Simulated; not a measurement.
# PH− (doublet): one geometry, many settings

Aim: run PH− (doublet) at one geometry under a spread of methods and options, and see what each costs and gives.

The runs use an electronic-structure code, Gaussian basis; the settings change from run to run.

12 further runs of the same task are left out: 6 that didn't finish, 6 set aside as unsound or not needed.

### Step 1. The system

The geometry is a PBE0/def2-TZVPD stationary point (not a proven minimum) of the parent state, kept for this charge and spin.

2 atoms, charge -1, spin multiplicity 2.

Atoms are counted from 1 here; the program's logs count them from 0.

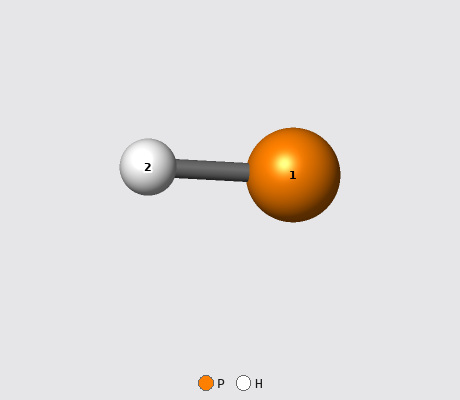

The geometry (phosphorus orange, hydrogen white); atoms are numbered from 1 in the order of the file.

As a file:

```csv
atom,x (Å),y (Å),z (Å)
P1,0.0000,0.0000,0.0000
H2,0.0000,0.0000,1.5586
```

### Step 2. CASCI(1,5)/aug-cc-pVDZ

in.yaml

```yaml
crystal:
  periodic: [false, false, false]
  atoms:
    - {symbol: P, position_ang: [0.000000, 0.000000, 0.000000]}
    - {symbol: H, position_ang: [0.000000, 0.000000, 1.558600]}
basis:
  gaussian: {orbitals: aug-cc-pVDZ}
total_charge: -1
magnetization: {spin_polarized: false, initial_magnetization: 1}
correlation: {active_space: {window: {electrons: 1, orbitals: 5}, fixed_orbitals: true}}
scf: {lower_state_search: off}
```

The run is started by

```sh
$ dft run in.yaml --threads 1 --pin off --events-out ev --progress --plain --max-ram 2393MiB
```

The log of the run:

```text
Functional definition: HF
  name "HF"
  cite "Fock, Z. Phys. 61, 126 (1930) doi:10.1007/BF01340294"
  parent pbe
  exchange = exact_x
  correlation = 0
these checks for a lower state are left out or cut short: stability, starts, cluster_reference, orbital_swaps, neighbouring_geometries, increment
365 factors; integrals over basis functions are off by at most 1.1e-3 eV
mean field evaluation 1: about -9285.6244 eV, gradient 1.1e1 eV
mean field evaluation 2: about -9285.6240 eV, gradient 1.1e1 eV
mean field evaluation 4: about -9286.5058 eV, gradient 1.0e0 eV
mean field evaluation 8: about -9286.5155 eV, gradient 6.7e-4 eV
mean field -9286.51548854 eV, -341.2731495776 hartree, gradient 2.4e-6 eV, S^2 0.750000; 0 other end points of the search recorded, 0 dependent functions left out
reference -9286.51548854 eV, -341.2731495776 hartree; 9, 8 occupied and 27, 28 virtual orbitals, 365 factors
state -9286.51548854 eV, -341.2731495776 hartree
Total energy: -9286.51548854 eV, -341.2731495776 hartree
Checks for a lower state left out: stability, starts, cluster_reference, orbital_swaps, neighbouring_geometries, increment
```

Wall time 0.15 s (1 thread of Arm Neoverse V1, shared host).

From the report: 2 determinants; active occupations 1.00, 0.00, 0.00, 0.00, 0.00. With so small a space the active step adds no correlation: the energy is the mean field's.

### Step 3. CISD/6-31++G**

in.yaml

```yaml
crystal:
  periodic: [false, false, false]
  atoms:
    - {symbol: P, position_ang: [0.000000, 0.000000, 0.000000]}
    - {symbol: H, position_ang: [0.000000, 0.000000, 1.558600]}
basis:
  gaussian: {orbitals: "6-31++G**"}
total_charge: -1
magnetization: {spin_polarized: false, initial_magnetization: 1}
correlation: {active_space: {ras: {orbitals: [3, 1, 20], electrons: 7, max_holes: 2, max_particles: 2}, fixed_orbitals: true}}
scf: {lower_state_search: off}
output: {forces: true}
```

The command is unchanged.

The log of the run:

```text
Functional definition: HF
  name "HF"
  cite "Fock, Z. Phys. 61, 126 (1930) doi:10.1007/BF01340294"
  parent pbe
  exchange = exact_x
  correlation = 0
these checks for a lower state are left out or cut short: starts, cluster_reference, orbital_swaps, neighbouring_geometries, increment
253 factors; integrals over basis functions are off by at most 1.2e-3 eV
mean field evaluation 1: about -9285.0497 eV, gradient 1.1e1 eV
mean field evaluation 2: about -9285.0709 eV, gradient 1.1e1 eV
mean field evaluation 4: about -9285.9426 eV, gradient 9.8e-1 eV
mean field evaluation 8: about -9285.9564 eV, gradient 2.3e-1 eV
mean field -9285.95682910 eV, -341.2526192220 hartree, gradient 4.2e-6 eV, S^2 0.750000; 0 other end points of the search recorded, 0 dependent functions left out
reference -9285.95682910 eV, -341.2526192220 hartree; 9, 8 occupied and 20, 21 virtual orbitals, 253 factors
state -9289.07733938 eV, -341.3672958593 hartree
the calculation of the forces begins
Total energy: -9289.07733938 eV, -341.3672958593 hartree
Atom 0 at     0.000000     0.000000     0.000000 Å, force    -0.000000    -0.000000     1.713655 eV/Å
Atom 1 at     0.000000     0.000000     1.558600 Å, force     0.000000    -0.000000    -1.713655 eV/Å
Dipole moment:     0.000000    -0.000000     0.055138 e Å
Checks for a lower state left out: starts, cluster_reference, orbital_swaps, neighbouring_geometries, increment
```

It took 0.81 s on 1 thread of Arm Neoverse V1, shared host.

From the report: 2,835 determinants.

### Step 4. NEVPT4(SD)(1,7)/cc-pVDZ

in.yaml

```yaml
crystal:
  periodic: [false, false, false]
  atoms:
    - {symbol: P, position_ang: [0.000000, 0.000000, 0.000000]}
    - {symbol: H, position_ang: [0.000000, 0.000000, 1.558600]}
basis:
  gaussian: {orbitals: cc-pVDZ}
total_charge: -1
magnetization: {spin_polarized: false, initial_magnetization: 1}
correlation: {method: fic_nevpt4_sd, electrons: valence, active_space: {window: {electrons: 1, orbitals: 7}}}
```

Same command.

The log of the run:

```text
Functional definition: HF
  name "HF"
  cite "Fock, Z. Phys. 61, 126 (1930) doi:10.1007/BF01340294"
  parent pbe
  exchange = exact_x
  correlation = 0
236 factors; integrals over basis functions are off by at most 1.5e-3 eV
mean field evaluation 1: about -9285.4460 eV, gradient 8.4e0 eV
mean field evaluation 2: about -9285.4715 eV, gradient 8.2e0 eV
mean field evaluation 4: about -9285.8318 eV, gradient 6.0e-1 eV
mean field evaluation 8: about -9285.8366 eV, gradient 1.7e-3 eV
mean field evaluation 16: about -9285.8366 eV, gradient 1.8e-2 eV
mean field -9285.83655951 eV, -341.2481993959 hartree, gradient 1.9e-6 eV, S^2 0.750000; 2 other end points of the search recorded, 0 dependent functions left out
reference -9285.83655951 eV, -341.2481993959 hartree; 9, 8 occupied and 14, 15 virtual orbitals, 236 factors
state -9285.83655951 eV, -341.2481993959 hartree
state -9285.83655951 eV, -341.2481993959 hartree; corrected -9289.36325486 eV, -341.3778030594 hartree
WARN: 6 active orbitals are nearly empty or full. The corrections depend on them more than the energy does, and are more stable in an active space without them
Total energy: -9289.36325486 eV, -341.3778030594 hartree
```

It took 0.87 s on 1 thread of Arm Neoverse V1, shared host.

From the report: 3 determinants; active occupations 1.00, 0.00, 0.00, 0.00, 0.00, 0.00, 0.00. The report marks this result as in doubt.

### Step 5. NEVPT4(SD)(5,7)/6-31++G**

in.yaml

```yaml
crystal:
  periodic: [false, false, false]
  atoms:
    - {symbol: P, position_ang: [0.000000, 0.000000, 0.000000]}
    - {symbol: H, position_ang: [0.000000, 0.000000, 1.558600]}
basis:
  gaussian: {orbitals: "6-31++G**"}
total_charge: -1
magnetization: {spin_polarized: false, initial_magnetization: 1}
correlation: {method: fic_nevpt4_sd, electrons: outside_noble_gas, active_space: {window: {electrons: 5, orbitals: 7}, states: [{multiplicity: 2, weights: [0.5, 1, 1]}, {multiplicity: 4, weights: [1]}], root: 0}}
```

Launched as before.

The log of the run:

```text
Functional definition: HF
  name "HF"
  cite "Fock, Z. Phys. 61, 126 (1930) doi:10.1007/BF01340294"
  parent pbe
  exchange = exact_x
  correlation = 0
423 factors; integrals over basis functions are off by at most 1.9e-7 eV
mean field evaluation 1: about -9285.0489 eV, gradient 1.1e1 eV
mean field evaluation 2: about -9285.0710 eV, gradient 1.1e1 eV
mean field evaluation 4: about -9285.9426 eV, gradient 9.8e-1 eV
mean field evaluation 8: about -9285.9564 eV, gradient 2.3e-1 eV
mean field evaluation 16: about -9285.9566 eV, gradient 2.4e-1 eV
mean field -9285.95685140 eV, -341.2526200415 hartree, gradient 4.2e-6 eV, S^2 0.750000; 2 other end points of the search recorded, 0 dependent functions left out
reference -9285.95685140 eV, -341.2526200415 hartree; 9, 8 occupied and 20, 21 virtual orbitals, 423 factors
state -9286.78694835 eV, -341.2831255416 hartree
state -9286.78694835 eV, -341.2831255416 hartree
state -9284.82532173 eV, -341.2110370928 hartree
state -9286.78694835 eV, -341.2831255416 hartree; corrected -9289.26104399 eV, -341.3740468792 hartree
state -9286.78694835 eV, -341.2831255416 hartree; corrected -9289.26104399 eV, -341.3740468792 hartree
state -9284.82532173 eV, -341.2110370928 hartree; corrected -9287.30054405 eV, -341.3019998353 hartree
state -9285.12581156 eV, -341.2220798904 hartree
state -9285.12581156 eV, -341.2220798904 hartree; corrected -9287.59749737 eV, -341.3129126686 hartree
an earlier search ended where averaged states of different weights were degenerate, so these states were given the mean of their weights and the orbitals were optimised with it
Total energy: -9289.26104399 eV, -341.3740468792 hartree
```

It took 4.3 s on 1 thread of Arm Neoverse V1, shared host.

From the report: 186 determinants; active occupations (of the averaged states) 1.96, 1.20, 1.20, 0.58, 0.03, 0.02, 0.02.

### Step 6. CCSDT(Q)/B/def2-TZVP

in.yaml

```yaml
crystal:
  periodic: [false, false, false]
  atoms:
    - {symbol: P, position_ang: [0.000000, 0.000000, 0.000000]}
    - {symbol: H, position_ang: [0.000000, 0.000000, 1.558600]}
basis:
  gaussian: {orbitals: def2-TZVP}
total_charge: -1
magnetization: {spin_polarized: true, initial_magnetization: 1}
hamiltonian: {xc: {name: PBE0}, pseudopotentials: {relativity: scalar}}
correlation: {method: ccsdt_q_b, electrons: outside_noble_gas}
scf: {lower_state_search: off}
```

Launched as before.

The log of the run:

```text
Functional definition: PBE0
  name "PBE0"
  cite "Adamo & Barone, J. Chem. Phys. 110, 6158 (1999) doi:10.1063/1.478522"
  cite "Perdew, Burke & Ernzerhof, Phys. Rev. Lett. 77, 3865 (1996) doi:10.1103/PhysRevLett.77.3865"
  parent pbe
  parameter a = 0.25
  parameter kappa = 0.804
  parameter beta = 0.06672455060314922
  exchange = (1 - a)*pbe_x(kappa = kappa, mu = beta*pi^2/3) + a*exact_x
  correlation = pbe_c(beta = beta)
these checks for a lower state are left out or cut short: stability, starts, cluster_reference, orbital_swaps, neighbouring_geometries, increment
474 factors; integrals over basis functions are off by at most 2.5e-7 eV
mean field evaluation 1: about -9319.7378 eV, gradient 7.4e0 eV
mean field evaluation 2: about -9319.7444 eV, gradient 7.4e0 eV
mean field evaluation 4: about -9320.0587 eV, gradient 5.3e-1 eV
mean field evaluation 8: about -9320.0625 eV, gradient 6.4e-2 eV
mean field evaluation 16: about -9320.0626 eV, gradient 7.4e-5 eV
mean field -9320.06259299 eV, -342.5059829269 hartree, gradient 2.7e-6 eV, S^2 0.755817; 0 other end points of the search recorded, 0 dependent functions left out
5 core orbitals not correlated: weight in the atoms' cores, before any rotation towards them, 1.000 or more for the frozen orbitals, at most 0.000 for the correlated occupied ones
reference -9306.14547222 eV, -341.9945381720 hartree; 4, 3 occupied and 34, 35 virtual orbitals, 474 factors
second order -3.75358255 eV of doubles, -0.07802977 eV of singles
cycle   1  -4.25450475 eV  change   -4.3e-1 eV  update   6.5e-2
cycle   2  -4.56384065 eV  change   -3.1e-1 eV  update   2.6e-2
cycle   3  -4.62207180 eV  change   -5.8e-2 eV  update   9.7e-3
cycle   4  -4.61711351 eV  change    5.0e-3 eV  update   3.4e-3
cycle   5  -4.61920880 eV  change   -2.1e-3 eV  update   1.1e-3
cycle   6  -4.61915253 eV  change    5.6e-5 eV  update   5.4e-4
cycle   7  -4.61898844 eV  change    1.6e-4 eV  update   2.1e-4
cycle   8  -4.61926726 eV  change   -2.8e-4 eV  update   9.8e-5
cycle   9  -4.61919215 eV  change    7.5e-5 eV  update   4.5e-5
cycle  10  -4.61916618 eV  change    2.6e-5 eV  update   2.0e-5
cycle  11  -4.61917809 eV  change   -1.2e-5 eV  update   9.3e-6
cycle  12  -4.61918184 eV  change   -3.7e-6 eV  update   3.6e-6
cycle  13  -4.61918192 eV  change   -8.5e-8 eV  update   1.1e-6
cycle  14  -4.61918015 eV  change    1.8e-6 eV  update   4.1e-7
cycle  15  -4.61918011 eV  change    3.7e-8 eV  update   1.4e-7
perturbative correction -0.00739895 eV, -0.0002719065 hartree
Total energy: -9310.77205128 eV, -342.1645618166 hartree
Relativity: scalar
Checks for a lower state left out: stability, starts, cluster_reference, orbital_swaps, neighbouring_geometries, increment
```

Run time: 15 s. Hardware: 1 thread of Arm Neoverse V1, shared host; peak memory 0.25 GiB.

From the report: ⟨S²⟩ of the determinant 0.756 (pure doublet: 0.75); correlation -4.6266 eV; T1 0.007; largest double amplitude 0.07. The orbitals are Kohn-Sham ones, so correlation energy and T1 don't compare with those on Hartree-Fock orbitals.

### Step 7. The runs in one table

Where basis and cores are those of an earlier FCI/6-31++G** run (-9289.3253 eV), and the state is the same kind, the miss against it is given. † marks a result that the program doubts.

| level | correlated | functions | energy (eV) | from FCI (meV) | time |
| --- | --- | --- | --- | --- | --- |
| CASCI(1,5)/aug-cc-pVDZ |  | 36 | -9286.5155 |  | 0.15 s |
| CISD/6-31++G** | outside noble gas | 29 | -9289.0773 | 247.9 | 0.81 s |
| NEVPT4(SD)(1,7)/cc-pVDZ † | valence | 23 | -9289.3633 |  | 0.87 s |
| NEVPT4(SD)(5,7)/6-31++G** (lowest root of an average) | outside noble gas | 29 | -9289.2610 |  | 4.3 s |
| CCSDT(Q)/B/def2-TZVP (on PBE0 orbitals, relativity set) | outside noble gas | 43 | -9310.7721 |  | 15 s |

### Step 8. What came out

| quantity | value |
| --- | --- |
| runs | 5 |
| quickest | CASCI(1,5)/aug-cc-pVDZ, 0.15 s |
| slowest | CCSDT(Q)/B/def2-TZVP (on PBE0 orbitals, relativity set), 15 s |

**Reading.** Total energies in different bases, with other cores or another treatment of relativity can't be set against each other. CCSDT(Q)/B/def2-TZVP (on PBE0 orbitals, relativity set) took 97 times as long as CASCI(1,5)/aug-cc-pVDZ; the jobs differ in more than the method.
